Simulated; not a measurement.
**LiMg8O8 (charge +1): geometry relaxation (part 1 of 2)**

System: LiMg8O8 (defect cell, 17 atoms in the cell, total charge +1).
Method: DFT PBE, scalar-relativistic, plane waves, PAW, PAW set soft_1, no spin polarisation.

The structure derives from an entry of the Crystallography Open Database. It belongs to a series of runs on one base structure; here: end point B relaxed. Figures and captions count atoms from 1; the log counts them from 0 in places.

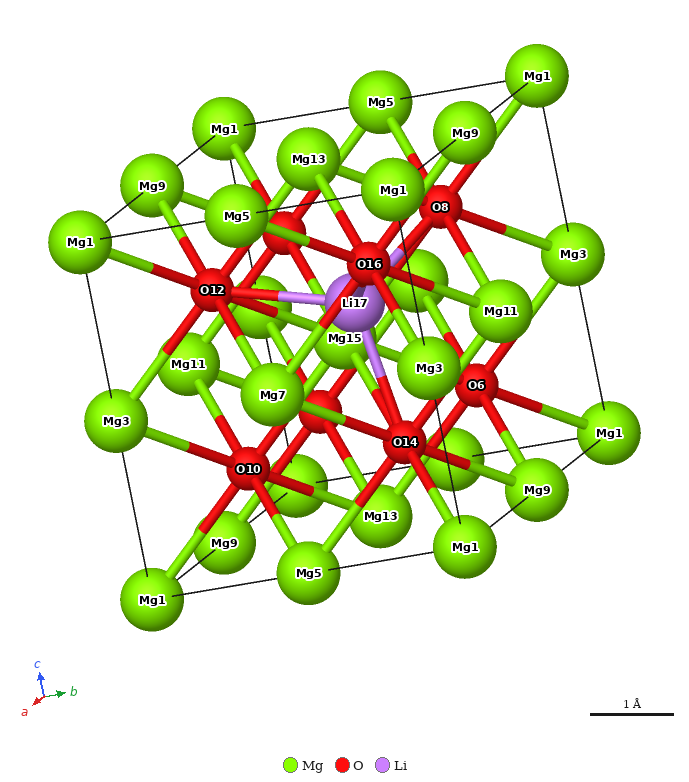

The input geometry (ball-and-stick view of the cell of the calculation, seen slightly off an axis; atoms are numbered from 1 in the order of the input).

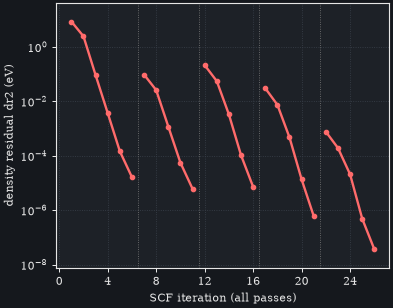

Convergence of the self-consistent field: density residual dr2 against the SCF iteration. The dotted lines part the SCF passes of the relaxation: geometry steps, rejected trials and re-solves on a re-selected basis. The 5 passes take 5 to 6 iterations each, 26 in all.

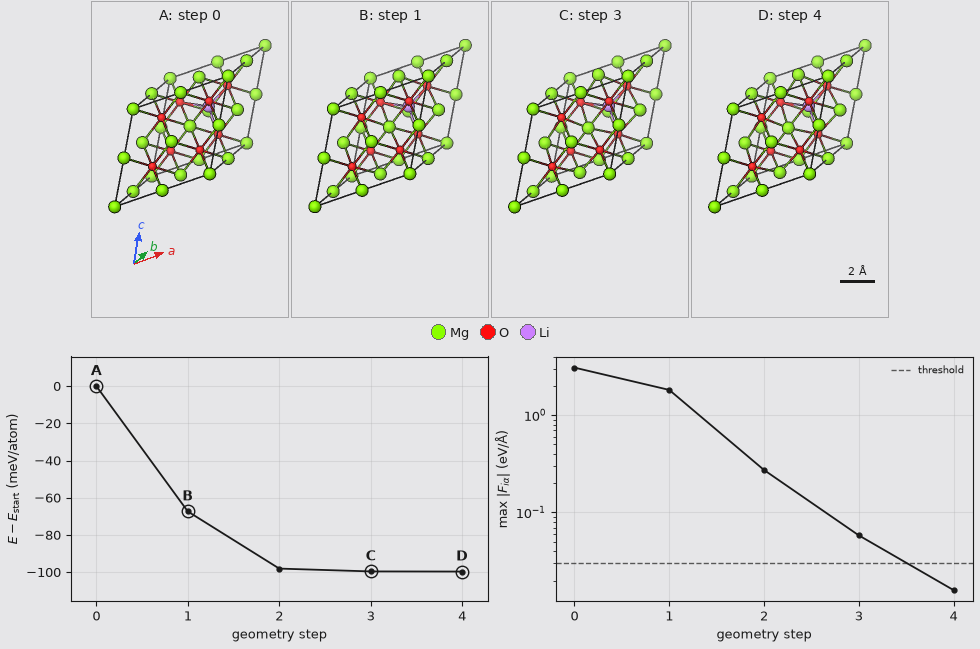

Frames of the relaxation (ball-and-stick view of the cell of the calculation (origin shifted), seen slightly off an axis) above the curves, on which the letters mark them (the first geometry is step 0 here and step 1 in the log).

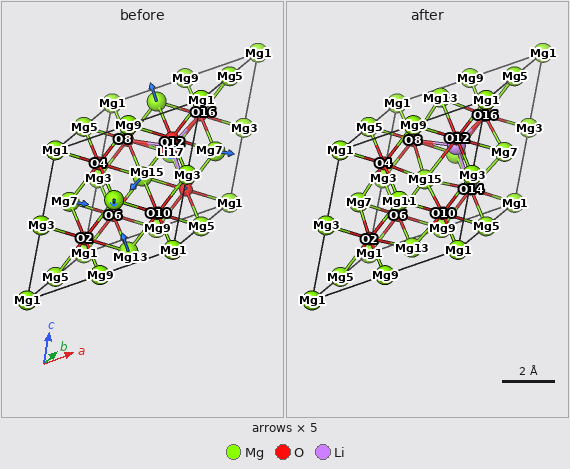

Before (left) and after (right) the relaxation, at one scale (ball-and-stick view of the cell of the calculation (origin shifted), seen slightly off an axis). The blue arrows give the displacements, magnified 5 times. After 4 geometry steps the energy has fallen by 99.6 meV per atom. Largest force component: 3.1 eV/Å at the start, 0.016 eV/Å at the end. The largest moves, 0.17 Å, are those of Mg7, Mg11, Mg13 and Mg15. By element the largest moves are Mg 0.17 Å, Li 0.04 Å, O 0.04 Å. The cell doesn't change. Distances before and after: O10–Mg11 2.106 → 2.019 Å, Mg11–O14 2.106 → 2.186 Å, O16–Li17 1.864 → 1.788 Å, O8–Li17 1.835 → 1.788 Å. Among the angles that change: O2–Mg13–O16 180.0° → 171.8°, O8–Mg13–O12 90.0° → 83.8°, Mg7–O2–Mg11 90.0° → 84.4°. (Atoms are counted from 1 in the order of the input.)

The input and output of the run follow.

Input file
```yaml
crystal:
  lattice:
    - [0.0, 4.2126, 4.2126]
    - [4.2126, 0.0, 4.2126]
    - [4.2126, 4.2126, 0.0]
  atoms:
    - { symbol: Mg, position: [0.0, 0.0, 0.0] }
    - { symbol: O, position: [0.25, 0.25, 0.25] }
    - { symbol: Mg, position: [0.0, 0.0, 0.5] }
    - { symbol: O, position: [0.25, 0.25, 0.75] }
    - { symbol: Mg, position: [0.0, 0.5, 0.0] }
    - { symbol: O, position: [0.25, 0.75, 0.25] }
    - { symbol: Mg, position: [0.0, 0.5, 0.5] }
    - { symbol: O, position: [0.25, 0.75, 0.75] }
    - { symbol: Mg, position: [0.5, 0.0, 0.0] }
    - { symbol: O, position: [0.75, 0.25, 0.25] }
    - { symbol: Mg, position: [0.5, 0.0, 0.5] }
    - { symbol: O, position: [0.75, 0.25, 0.75] }
    - { symbol: Mg, position: [0.5, 0.5, 0.0] }
    - { symbol: O, position: [0.75, 0.75, 0.25] }
    - { symbol: Mg, position: [0.5, 0.5, 0.5] }
    - { symbol: O, position: [0.75, 0.75, 0.75] }
    - { symbol: Li, position: [0.62706736, 0.61911447, 0.62068705] }
total_charge: 1
basis:
  ecutwfc: 420.0
kpoints:
  mp_grid: { grid: [2, 2, 2] }
hamiltonian:
  xc: pbe
  pseudopotentials: { kind: paw, paw: { folder: soft_1 } }
scf:
  occupations: { method: fermi_dirac, width: 0.02 }
  lower_state_search: "off"
relax:
  f_tol: 0.03
  max_steps: 60
  adjacent_minimum: "off"
```

Launched with:
```bash
dft run input.yaml --threads 1 --pin off --max-ram 3072MiB --backend cpu --events-out ev --progress --plain --runs-dir out
```

What the program printed
```
Engine: dft, x86_64-unknown-linux-gnu
Pseudopotentials: kind: paw
Pseudopotential: Mg, paw, valence charge 10, recommended cutoff 420 eV (normal), [file]
Pseudopotential: O, paw, valence charge 6, recommended cutoff 420 eV (normal), [file]
Pseudopotential: Li, paw, valence charge 3, recommended cutoff 420 eV (normal), [file]
Functional definition: PBE
  parameter kappa = 0.804
  parameter beta = 0.06672455060314922
  exchange = pbe_x(kappa = kappa, mu = beta*pi^2/3)
  correlation = pbe_c(beta = beta)
Crystal: 17 atoms, lattice volume = 149.514 Å³
Basis set: ecut = 420 eV, 2891 PW (Γ), exchange–correlation on 80×80×80 points (8 copies of the dense FFT grid, shifted against one another)
Bands: 82, of which v1, the nominal top of the filled ones, is band 65 counted from 1 (64 counted from 0)
Symmetry: 1 space group operations
Space group: P1 (ITA 1), of the structure as read, at distance tolerance 5.3e-5 Å
k-points: 8
Non-local potential: Mg, projectors of the file, l = 0: 3, l = 1: 2, l = 2: 1
Non-local potential: O, projectors of the file, l = 0: 2, l = 1: 2, l = 2: 1
Non-local potential: Li, projectors of the file, l = 0: 3, l = 1: 2, l = 2: 1
PAW form: soft (Blöchl's): semilocal exchange-correlation on the pseudo side does not see the compensation charge
PAW one-centre angular grid: Mg, 110 points (default); XC on 64 Gauss nodes
PAW one-centre angular grid: O, 110 points (default); XC on 64 Gauss nodes
PAW one-centre angular grid: Li, 110 points (default); XC on 96 Gauss nodes
Initial density: superposition of atomic densities (chi_scale 0.1, normalization cell, long waves kept (reshape's long-wave potential 0.03 eV rms))
Initial wavefunctions: pseudopotential atomic-orbital guess
Functional: x = pbe(κ = 0.804, μ = 0.2195149727645171), c = pbe(β = 0.06672455060314922)
SCF iter   1: F=—  HF=-20165.881135 eV  |F-HF|=—  |Δ(HF+E_count)|=         —  Δρ=9.21e-2  dr2=8.66e0  ethr=3.10e-3  ⟨swp⟩=6.0  Hψ=2574  notcnv=0  defer=6
preconditioner: auto → Resta (q_TF=auto, 2.665 Å⁻¹)  ε∞=3.4  [insulator: Δε(μ)=4.144 eV  Ē_g=15.714 eV  σ=0.020 eV  W_gap=1.00  n_scr=58 (ndim 8)  ℏωp=24.3 eV  f_vac=0.000  D(μ)=0.00/eV (n_scr^D=0)  ε∞_Penn≈3.4]
SCF iter   2: F=—  HF=-20164.153812 eV  |F-HF|=—  |Δ(HF+E_count)|=    1.73e0  Δρ=4.61e-2  dr2=2.48e0  ethr=3.10e-3  ⟨swp⟩=2.0  Hψ=1262  notcnv=0  defer=82
SCF iter   3: F=—  HF=-20164.190227 eV  |F-HF|=—  |Δ(HF+E_count)|=   3.64e-2  Δρ=8.26e-3  dr2=9.30e-2  ethr=1.91e-3  ⟨swp⟩=3.5  Hψ=1072  notcnv=0  defer=82
SCF iter   4: F=—  HF=-20164.217079 eV  |F-HF|=—  |Δ(HF+E_count)|=   2.69e-2  Δρ=1.73e-3  dr2=3.75e-3  ethr=7.15e-5  ⟨swp⟩=3.5  Hψ=1148  notcnv=0  defer=82
SCF iter   5: F=—  HF=-20164.218926 eV  |F-HF|=—  |Δ(HF+E_count)|=   1.85e-3  Δρ=3.50e-4  dr2=1.48e-4  ethr=2.89e-6  ⟨swp⟩=2.0  Hψ=1092  notcnv=0  defer=82
SCF iter   6: F=-20164.218913 eV  HF=-20164.218922 eV  |F-HF|=9.18e-6  |Δ(HF+E_count)|=   3.10e-6  Δρ=8.49e-5  dr2=1.64e-5  ethr=1.73e-8  ⟨swp⟩=3.0  Hψ=2755  notcnv=0
SCF 1 converged in 6 iterations: F = -20164.218913 eV  dr2 = 1.64e-5
  greatest PAW one-centre occupation: 1.001 electrons in one spin orbital (limit 2), on the Li atom at site 16 (counted from 0), in its partial waves of l = 0
relax step   1: F+E_penalty+E_count = -20164.21891324 eV  Δ(F+E_penalty+E_count) = +0.000e0 eV  max|allowed force component| = 3.079e0 eV/Å  Δτ_max = 0.0000 Å  (6 SCF iters, dr2 threshold 2.25e-5 eV, accepted)
Initial density: handed on by an earlier stage of this run
Initial wavefunctions: those handed on with the density
iter 1 solved again at ethr=7.49e-5 eV; its pass at ethr=3.10e-3 eV (dr2=9.74e-2 eV) is discarded
SCF iter   1: F=—  HF=-20165.379826 eV  |F-HF|=—  |Δ(HF+E_count)|=         —  Δρ=1.13e-2  dr2=9.70e-2  ethr=7.49e-5  ⟨swp⟩=1.5  Hψ=2101  notcnv=0  defer=81
preconditioner: auto → Resta (q_TF=auto, 2.665 Å⁻¹)  ε∞=3.3  [insulator: Δε(μ)=4.948 eV  Ē_g=16.058 eV  σ=0.020 eV  W_gap=1.00  n_scr=58 (ndim 8)  ℏωp=24.3 eV  f_vac=0.000  D(μ)=0.00/eV (n_scr^D=0)  ε∞_Penn≈3.3]
SCF iter   2: F=—  HF=-20165.365738 eV  |F-HF|=—  |Δ(HF+E_count)|=   1.41e-2  Δρ=5.90e-3  dr2=2.61e-2  ethr=7.47e-5  ⟨swp⟩=2.0  Hψ=739  notcnv=0  defer=81
SCF iter   3: F=—  HF=-20165.363846 eV  |F-HF|=—  |Δ(HF+E_count)|=   1.89e-3  Δρ=1.08e-3  dr2=1.19e-3  ethr=2.01e-5  ⟨swp⟩=2.5  Hψ=1083  notcnv=0  defer=81
SCF iter   4: F=—  HF=-20165.363702 eV  |F-HF|=—  |Δ(HF+E_count)|=   1.44e-4  Δρ=2.98e-4  dr2=5.59e-5  ethr=9.18e-7  ⟨swp⟩=2.0  Hψ=863  notcnv=0  defer=81
SCF iter   5: F=-20165.363747 eV  HF=-20165.363748 eV  |F-HF|=1.66e-6  |Δ(HF+E_count)|=   4.68e-5  Δρ=8.02e-5  dr2=6.15e-6  ethr=4.30e-8  ⟨swp⟩=4.0  Hψ=2126  notcnv=0
SCF 2 converged in 5 iterations: F = -20165.363747 eV  dr2 = 6.15e-6
relax step   2: F+E_penalty+E_count = -20165.36374679 eV  Δ(F+E_penalty+E_count) = -1.145e0 eV  max|allowed force component| = 1.817e0 eV/Å  Δτ_max = 0.0703 Å  (5 SCF iters, dr2 threshold 1.00e-4 eV, accepted)
SCF iter   1: F=—  HF=-20165.939200 eV  |F-HF|=—  |Δ(HF+E_count)|=         —  Δρ=1.41e-2  dr2=2.16e-1  ethr=1.01e-3  ⟨swp⟩=5.6  Hψ=1979  notcnv=0  defer=29
preconditioner: auto → Resta (q_TF=auto, 2.665 Å⁻¹)  ε∞=3.3  [insulator: Δε(μ)=4.906 eV  Ē_g=16.022 eV  σ=0.020 eV  W_gap=1.00  n_scr=58 (ndim 8)  ℏωp=24.3 eV  f_vac=0.000  D(μ)=0.00/eV (n_scr^D=0)  ε∞_Penn≈3.3]
SCF iter   2: F=—  HF=-20165.895466 eV  |F-HF|=—  |Δ(HF+E_count)|=   4.37e-2  Δρ=7.26e-3  dr2=5.58e-2  ethr=1.66e-4  ⟨swp⟩=2.0  Hψ=818  notcnv=0  defer=78
SCF iter   3: F=—  HF=-20165.886249 eV  |F-HF|=—  |Δ(HF+E_count)|=   9.22e-3  Δρ=1.77e-3  dr2=3.33e-3  ethr=4.29e-5  ⟨swp⟩=3.0  Hψ=1115  notcnv=0  defer=78
SCF iter   4: F=—  HF=-20165.885675 eV  |F-HF|=—  |Δ(HF+E_count)|=   5.74e-4  Δρ=4.15e-4  dr2=1.06e-4  ethr=2.56e-6  ⟨swp⟩=2.0  Hψ=875  notcnv=0  defer=78
SCF iter   5: F=-20165.885766 eV  HF=-20165.885767 eV  |F-HF|=7.76e-7  |Δ(HF+E_count)|=   9.25e-5  Δρ=9.20e-5  dr2=7.25e-6  ethr=7.69e-8  ⟨swp⟩=2.0  Hψ=2300  notcnv=0
SCF 3 converged in 5 iterations: F = -20165.885766 eV  dr2 = 7.25e-6
relax step   3: F+E_penalty+E_count = -20165.88576620 eV  Δ(F+E_penalty+E_count) = -5.220e-1 eV  max|allowed force component| = 2.734e-1 eV/Å  Δτ_max = 0.0936 Å  (5 SCF iters, dr2 threshold 1.00e-4 eV, accepted)
SCF iter   1: F=—  HF=-20165.921036 eV  |F-HF|=—  |Δ(HF+E_count)|=         —  Δρ=3.86e-3  dr2=3.06e-2  ethr=1.78e-4  ⟨swp⟩=4.4  Hψ=1210  notcnv=0  defer=78
preconditioner: auto → Resta (q_TF=auto, 2.665 Å⁻¹)  ε∞=3.3  [insulator: Δε(μ)=4.949 eV  Ē_g=16.013 eV  σ=0.020 eV  W_gap=1.00  n_scr=58 (ndim 8)  ℏωp=24.3 eV  f_vac=0.000  D(μ)=0.00/eV (n_scr^D=0)  ε∞_Penn≈3.3]
SCF iter   2: F=—  HF=-20165.913597 eV  |F-HF|=—  |Δ(HF+E_count)|=   7.44e-3  Δρ=1.98e-3  dr2=7.54e-3  ethr=2.35e-5  ⟨swp⟩=2.0  Hψ=818  notcnv=0  defer=78
SCF iter   3: F=—  HF=-20165.911654 eV  |F-HF|=—  |Δ(HF+E_count)|=   1.94e-3  Δρ=6.54e-4  dr2=4.75e-4  ethr=5.80e-6  ⟨swp⟩=2.0  Hψ=1046  notcnv=0  defer=78
SCF iter   4: F=—  HF=-20165.911650 eV  |F-HF|=—  |Δ(HF+E_count)|=   4.28e-6  Δρ=1.39e-4  dr2=1.36e-5  ethr=3.66e-7  ⟨swp⟩=2.0  Hψ=810  notcnv=0  defer=78
SCF iter   5: F=-20165.911657 eV  HF=-20165.911657 eV  |F-HF|=3.12e-8  |Δ(HF+E_count)|=   6.84e-6  Δρ=2.55e-5  dr2=6.09e-7  ethr=3.59e-9  ⟨swp⟩=4.0  Hψ=2176  notcnv=0
SCF 4 converged in 5 iterations: F = -20165.911657 eV  dr2 = 6.09e-7
```

The PBE relaxation behind this (17 atoms in its input) took 7.8 s (wall time) on one thread of AMD EPYC 9R45 (Zen 5), with a peak memory of 0.49 GiB. The host was shared with other jobs. The program was a development build.
